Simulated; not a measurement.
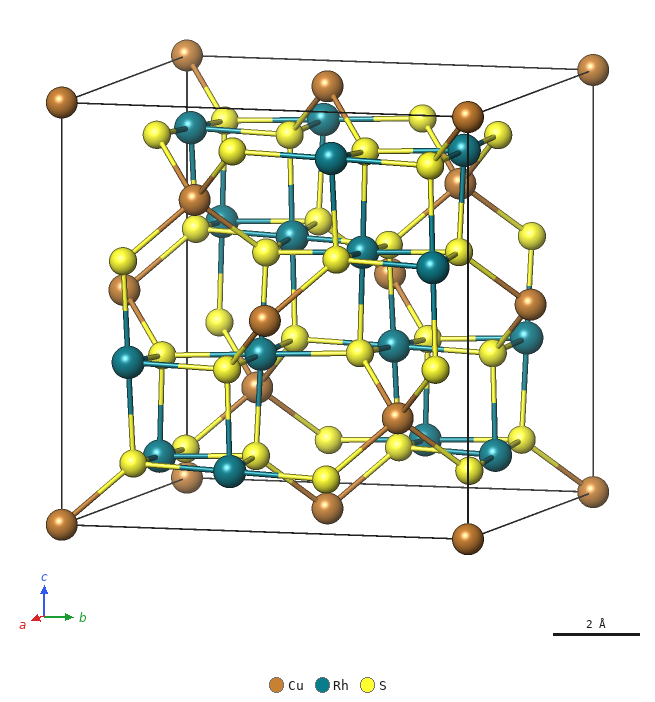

The structure (ball-and-stick view of the cell 4 times as large as that of the calculation, set on its symmetry axes, seen slightly off an axis).

# Single-point calculation of CuRh2S4

The run: single-point calculation of CuRh2S4 (Fd-3m, 14 atoms in the cell). Method and program: DFT PBE, scalar-relativistic, plane waves, PAW, no spin polarisation.

The structure derives from an entry of the Crystallography Open Database.

### Input file
```yaml
crystal:
  lattice:
    - [0.0, 4.945, 4.945]
    - [4.945, 0.0, 4.945]
    - [4.945, 4.945, 0.0]
  atoms:
    - { symbol: Cu, position: [1.0, 1.0, 1.0] }
    - { symbol: Cu, position: [0.25, 0.25, 0.25] }
    - { symbol: Rh, position: [0.625, 0.625, 0.625] }
    - { symbol: Rh, position: [0.125, 0.625, 0.625] }
    - { symbol: Rh, position: [0.625, 0.625, 0.125] }
    - { symbol: Rh, position: [0.625, 0.125, 0.625] }
    - { symbol: S, position: [0.3847016571, 0.3847016571, 0.3847016571] }
    - { symbol: S, position: [0.4041049714, 0.8652983429, 0.8652983429] }
    - { symbol: S, position: [0.3847016571, 0.3847016571, 0.8458950286] }
    - { symbol: S, position: [0.8652983429, 0.4041049714, 0.8652983429] }
    - { symbol: S, position: [0.8458950286, 0.3847016571, 0.3847016571] }
    - { symbol: S, position: [0.8652983429, 0.8652983429, 0.8652983429] }
    - { symbol: S, position: [0.3847016571, 0.8458950286, 0.3847016571] }
    - { symbol: S, position: [0.8652983429, 0.8652983429, 0.4041049714] }
basis:
  ecutwfc: 420
  ecutrho_ratio: 4
kpoints:
  mp_grid: { grid: [6, 6, 6] }
hamiltonian:
  xc: pbe
scf:
  occupations: { method: fermi_dirac, width: 0.05 }
output:
  forces: true
  stress: false
  eigenvalues: true
  core_levels:
    shells: { Cu: "2p", Rh: "3d", S: "2p" }
    counted_from: fermi_level
    add_spin: always
```

Run on 4 threads of Arm Neoverse V2, 24 GiB of memory available, shared host.

Run as:
```bash
dft run input.yaml --threads 4 --pin off --max-ram 10240MiB --backend cpu --events-out ev --progress --plain --runs-dir out
```

### Output
```
Engine: dft, aarch64-unknown-linux-gnu
Pseudopotentials: kind: paw
Pseudopotential: Cu, paw, valence charge 19, recommended cutoff 420 eV (normal), Cu.paw
Pseudopotential: Rh, paw, valence charge 17, recommended cutoff 420 eV (normal), Rh.paw
Pseudopotential: S, paw, valence charge 6, recommended cutoff 420 eV (normal), S.paw
Functional definition: PBE
  parameter kappa = 0.804
  parameter beta = 0.06672455060314922
  exchange = pbe_x(kappa = kappa, mu = beta*pi^2/3)
  correlation = pbe_c(beta = beta)
Crystal: 14 atoms, lattice volume = 241.840 Å³
Basis set: ecut = 420 eV, 4693 PW (Γ), exchange–correlation on 96×96×96 points (8 copies of the dense FFT grid, shifted against one another)
Bands: 93, of which v1, the nominal top of the filled ones, is band 77 counted from 1 (76 counted from 0)
Symmetry: 48 space group operations
Space group: Fd-3m (ITA 227), of the structure as read, at distance tolerance 6.2e-5 Å
k-points: 16 of 216
Non-local potential: Cu, projectors of the file, l = 0: 3, l = 1: 2, l = 2: 3, l = 3: 1
Non-local potential: Rh, projectors of the file, l = 0: 3, l = 1: 2, l = 2: 2, l = 3: 1
Non-local potential: S, projectors of the file, l = 0: 2, l = 1: 2, l = 2: 2
PAW form: soft (Blöchl's): semilocal exchange-correlation on the pseudo side does not see the compensation charge
PAW one-centre angular grid: Cu, 590 points (default); XC on 64 Gauss nodes
PAW one-centre angular grid: Rh, 590 points (default); XC on 64 Gauss nodes
PAW one-centre angular grid: S, 110 points (default); XC on 64 Gauss nodes
Initial density: superposition of atomic densities (neutral atoms: chi_scale 0, normalization atom), corrected by the library's trained network
Initial wavefunctions: pseudopotential atomic-orbital guess
Functional: x = pbe(κ = 0.804, μ = 0.2195149727645171), c = pbe(β = 0.06672455060314922)
SCF iter   1: F=—  HF=-46084.801989 eV  |F-HF|=—  |Δ(HF+E_count)|=         —  Δρ=3.60e-3  dr2=5.04e-2  ethr=1.77e-3  ⟨swp⟩=5.4  Hψ=5419  notcnv=0  defer=55
preconditioner: auto → LDOS  [metal: Δε(μ)=0.056 eV  Ē_g=8.202 eV  σ=0.050 eV  W_gap=0.27  n_scr=58 (ndim 8)  ℏωp=24.6 eV  f_vac=0.032  D(μ)=10.58/eV (n_scr^D=88)  β→1.0]
SCF iter   2: F=—  HF=-46084.799475 eV  |F-HF|=—  |Δ(HF+E_count)|=   2.51e-3  Δρ=1.82e-3  dr2=3.59e-3  ethr=3.27e-5  ⟨swp⟩=2.0  Hψ=2856  notcnv=0  defer=111
SCF iter   3: F=—  HF=-46084.799320 eV  |F-HF|=—  |Δ(HF+E_count)|=   1.55e-4  Δρ=8.57e-4  dr2=1.78e-3  ethr=2.33e-6  ⟨swp⟩=2.0  Hψ=2585  notcnv=0  defer=111
SCF iter   4: F=—  HF=-46084.799085 eV  |F-HF|=—  |Δ(HF+E_count)|=   2.36e-4  Δρ=4.52e-4  dr2=4.48e-4  ethr=1.16e-6  ⟨swp⟩=2.0  Hψ=2055  notcnv=0  defer=111
SCF iter   5: F=—  HF=-46084.798992 eV  |F-HF|=—  |Δ(HF+E_count)|=   9.23e-5  Δρ=9.91e-5  dr2=1.87e-5  ethr=2.91e-7  ⟨swp⟩=2.5  Hψ=2427  notcnv=0  defer=111
SCF iter   6: F=—  HF=-46084.798887 eV  |F-HF|=—  |Δ(HF+E_count)|=   1.05e-4  Δρ=6.16e-5  dr2=6.76e-6  ethr=1.21e-8  ⟨swp⟩=1.6  Hψ=1868  notcnv=0  defer=111
SCF iter   7: F=—  HF=-46084.798887 eV  |F-HF|=—  |Δ(HF+E_count)|=   4.57e-7  Δρ=3.07e-5  dr2=1.90e-6  ethr=4.39e-9  ⟨swp⟩=1.2  Hψ=1381  notcnv=0  defer=111
SCF iter   8: F=—  HF=-46084.798886 eV  |F-HF|=—  |Δ(HF+E_count)|=   2.17e-7  Δρ=9.15e-6  dr2=1.42e-7  ethr=1.24e-9  ⟨swp⟩=2.0  Hψ=1512  notcnv=0  defer=111
SCF iter   9: F=-46084.798886 eV  HF=-46084.798886 eV  |F-HF|=2.23e-9  |Δ(HF+E_count)|=   3.76e-8  Δρ=1.55e-6  dr2=4.70e-9  ethr=6.49e-11  ⟨swp⟩=10.3  Hψ=5970  notcnv=0
SCF 1 converged in 9 iterations: F = -46084.798886 eV  dr2 = 4.70e-9
  greatest PAW one-centre occupation: 1.000 electrons in one spin orbital (limit 2), on the Cu atom at site 1 (counted from 0), in its partial waves of l = 0
```

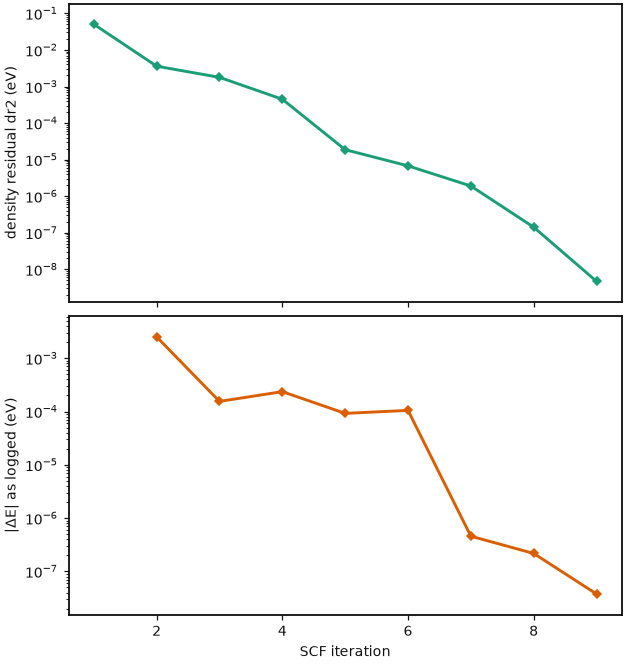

Convergence of the self-consistent field: density residual dr2 and size of the energy change against the SCF iteration. The residual falls at every step.

```
── core hole 1/3: 2p of Cu 0 ──
── 2p of Cu 0: 935.830 eV over the cell without the hole, in 14 iterations ──
── core hole 2/3: 3d of Rh 2 ──
── 3d of Rh 2: 306.986 eV over the cell without the hole, in 13 iterations ──
── core hole 3/3: 2p of S 6 ──
── 2p of S 6: 161.388 eV over the cell without the hole, in 18 iterations ──
SCF converged after 9 iterations
Free energy (F): -46084.798886 eV
Harris-Foulkes:  -46084.798886 eV  (|F-HF|=2.23e-9)
Internal energy: -46084.715729 eV  (E = F + TS)
E sigma→0 (E₀):  -46084.757308 eV
Entropy (-TS):   -0.083158 eV (-5.940 meV/atom)
Fermi energy:    10.466703 eV
--- Per-component energies (eV) ---
  E_band       = -1895.752221
  E_kinetic    = 3748.612451
  E_local      = -21938.212159  (includes V_loc(G=0)·N_el)
  E_nonlocal   = 2428.700158
  E_hartree    = 8971.233218
  E_xc         = -1841.313064
  E_vxc        = -2042.353693  (∫ρ·V_xc dr)
  E_paw        = -22479.935584  (= ΣΔE_a)
  E_vpaw       = -2034.965069  (= ΣTr[D̂ρ^β])
  E_aug_tail   = 0.003920  (compensation charges beyond the density's cutoff)
  E_ewald      = -14973.804669
  E_smearing   = -0.083158  (= −TS)
  E_closure    = 0.000000  (closes the sum)
  Σ components = -46084.798886   (vs F -46084.798886, Δ=0.00e0)
--- Forces (eV/Å), atoms counted from 1 ---
  atom   1  Cu    -0.00000000     0.00000000    -0.00000000
  atom   2  Cu    -0.00000000    -0.00000000    -0.00000000
  atom   3  Rh     0.00000000    -0.00000000     0.00000000
  atom   4  Rh     0.00000000    -0.00000000    -0.00000000
  atom   5  Rh     0.00000000    -0.00000000     0.00000000
  atom   6  Rh     0.00000000     0.00000000    -0.00000000
  atom   7  S      0.00401012     0.00401012     0.00401012
  atom   8  S     -0.00401012     0.00401012     0.00401012
  atom   9  S     -0.00401012    -0.00401012     0.00401012
  atom  10  S      0.00401012    -0.00401012     0.00401012
  atom  11  S      0.00401012    -0.00401012    -0.00401012
  atom  12  S     -0.00401012    -0.00401012    -0.00401012
  atom  13  S     -0.00401012     0.00401012    -0.00401012
  atom  14  S      0.00401012     0.00401012    -0.00401012
  max |Σ_I F_I| component: 4.34e-18 eV/Å
--- Band table (eV; the first three rows and the last of 16) ---
  k-point 0: bands = ["-101.7325", "-101.7324", "-68.0613", "-68.0593", "-68.0593", "-68.0593", "-59.1111", "-59.1111", "-59.1111", "-59.1111", "-59.1111", "-59.1111", "-35.9927", "-35.9927", "-35.9927", "-35.9904", "-35.9904", "-35.9780", "-35.9780", "-35.9780", "-35.9600", "-35.9217", "-35.9217", "-35.9217", "-4.0466", "-2.4913", "-2.4277", "-2.4277", "-2.4277", "-2.1999", "-2.1999", "-2.1999", "3.3495", "4.2175", "4.2175", "4.2175", "4.7165", "5.3262", "5.3262", "5.5269", "5.5269", "5.8951", "5.8951", "5.8951", "6.0489", "6.0489", "6.0489", "6.9957", "6.9957", "6.9957", "7.6183", "7.6183", "8.2206", "8.2206", "8.3148", "8.3220", "8.3220", "8.3220", "8.3409", "8.3409", "8.3409", "8.3749", "8.3749", "8.3749", "8.4412", "8.4412", "8.9145", "8.9145", "8.9145", "9.0737", "9.0737", "9.0737", "9.4480", "9.4480", "9.4480", "10.3892", "10.3892", "10.3892", "13.0094", "13.0094", "13.0094", "13.1984", "13.1984", "13.2783", "13.2783", "13.2783", "14.2303", "14.8773", "14.8773", "14.8773", "15.1002", "16.0250", "16.0250"]
  k-point 1: bands = ["-101.7325", "-101.7325", "-68.0612", "-68.0594", "-68.0593", "-68.0593", "-59.1111", "-59.1111", "-59.1111", "-59.1111", "-59.1111", "-59.1111", "-35.9924", "-35.9921", "-35.9921", "-35.9900", "-35.9900", "-35.9788", "-35.9788", "-35.9780", "-35.9582", "-35.9238", "-35.9219", "-35.9219", "-3.9698", "-2.5739", "-2.4462", "-2.4272", "-2.4272", "-2.2447", "-2.2035", "-2.2035", "3.5043", "4.3208", "4.3208", "4.3970", "4.7662", "5.3225", "5.3225", "5.4283", "5.4283", "5.8683", "5.8684", "5.8684", "5.9804", "6.1670", "6.1670", "6.8290", "6.9622", "6.9622", "7.3960", "7.3960", "7.8389", "8.0355", "8.0355", "8.2468", "8.2593", "8.2593", "8.3634", "8.3634", "8.4260", "8.5041", "8.5041", "8.5379", "8.5379", "8.6454", "8.9394", "8.9995", "8.9995", "9.0731", "9.2166", "9.2166", "9.4521", "9.4521", "9.5121", "10.2758", "10.4062", "10.4062", "12.7822", "12.7822", "12.8450", "12.8495", "13.0316", "13.0316", "13.1330", "13.1330", "14.7192", "15.1107", "15.1554", "15.1554", "15.4529", "16.2712", "16.4577"]
  k-point 2: bands = ["-101.7325", "-101.7324", "-68.0610", "-68.0597", "-68.0593", "-68.0593", "-59.1111", "-59.1111", "-59.1111", "-59.1111", "-59.1111", "-59.1111", "-35.9919", "-35.9915", "-35.9915", "-35.9881", "-35.9881", "-35.9810", "-35.9810", "-35.9780", "-35.9535", "-35.9290", "-35.9222", "-35.9222", "-3.7612", "-2.8570", "-2.4586", "-2.4262", "-2.4262", "-2.2883", "-2.2104", "-2.2104", "3.8851", "4.5758", "4.5758", "4.6779", "4.9689", "5.2814", "5.2814", "5.3266", "5.3266", "5.8179", "5.8355", "5.8355", "5.8579", "6.2338", "6.2338", "6.4816", "6.8192", "6.8192", "7.1426", "7.1426", "7.2726", "7.8955", "7.8955", "8.0390", "8.2327", "8.2327", "8.2889", "8.2889", "8.5823", "8.5823", "8.5853", "8.6039", "8.6544", "8.6544", "9.0711", "9.1883", "9.1883", "9.1979", "9.3662", "9.3662", "9.5932", "9.6543", "9.6543", "10.1365", "10.3623", "10.3623", "12.2981", "12.3680", "12.3680", "12.5386", "12.6160", "12.6160", "13.0116", "13.0116", "15.1945", "15.7356", "15.8581", "15.8581", "16.3653", "16.5969", "17.1574"]
  k-point 15: bands = ["-101.7325", "-101.7325", "-68.0603", "-68.0603", "-68.0593", "-68.0593", "-59.1111", "-59.1111", "-59.1111", "-59.1111", "-59.1111", "-59.1111", "-35.9910", "-35.9910", "-35.9879", "-35.9879", "-35.9846", "-35.9846", "-35.9814", "-35.9814", "-35.9411", "-35.9411", "-35.9230", "-35.9230", "-3.2340", "-3.2340", "-2.6448", "-2.6448", "-2.3092", "-2.3092", "-2.2147", "-2.2147", "4.5801", "4.5801", "4.8434", "4.8434", "5.1786", "5.1786", "5.4757", "5.4757", "5.6169", "5.6169", "5.8761", "5.8761", "5.9217", "5.9217", "6.2632", "6.2632", "6.5863", "6.5863", "6.8354", "6.8354", "7.4184", "7.4184", "7.8700", "7.8700", "8.1648", "8.1648", "8.1990", "8.1990", "8.3660", "8.3660", "8.4607", "8.4607", "8.7210", "8.7210", "9.1584", "9.1584", "9.2927", "9.2927", "9.3256", "9.3256", "9.9406", "9.9406", "10.2640", "10.2640", "10.5241", "10.5241", "11.5785", "11.5785", "11.8367", "11.8367", "12.4912", "12.4912", "12.7590", "12.7590", "16.6455", "16.6455", "17.4372", "17.4372", "17.6719", "17.6719", "18.0835"]
--- Core levels from the Fermi level (as output.core_levels.counted_from types it; a hole's nearest image at 7.0 Å) ---
  the holes have spin, as output.core_levels.add_spin types it
  atom         alike  shell      binding/eV   shift/eV difference/eV images/eV   SCF
  Cu 0             2     2p         935.830     +0.000       935.830         –    14
  Rh 2             4     3d         306.986     +0.000       306.986         –    13
  S 6              8     2p         161.388     +0.000       161.388         –    18
  the dataset of Cu with a 2p hole: scattering error 0.002 eV; free atom: scalar-relativistic, large and small components
  the two lines of Cu's 2p: 2p1/2 +13.371 eV and 2p3/2 -6.686 eV off its levels, 1 : 2 in strength
  the dataset of Rh with a 3d hole: scattering error 0.003 eV; free atom: scalar-relativistic, large and small components
  the two lines of Rh's 3d: 3d3/2 +2.836 eV and 3d5/2 -1.890 eV off its levels, 2 : 3 in strength
  the dataset of S with a 2p hole: scattering error 0.001 eV (0.001 eV in the local channel); free atom: scalar-relativistic, large and small components
  the two lines of S's 2p: 2p1/2 +0.804 eV and 2p3/2 -0.402 eV off its levels, 1 : 2 in strength
```

### Key numbers

| quantity | value |
| --- | --- |
| outcome | converged |
| space group (tolerance 0.01 Å) | Fd-3m (227) |
| electrons treated | 154 |
| free energy | −46084.7989 eV |
| Fermi energy | 10.467 eV |
| gap on the k-point mesh | none (metallic) |
| largest force (length of the vector) | 0.007 eV/Å |
| wall time | 1.9 min (CPU time 7.6 min) |
| peak memory | 1.5 GiB |
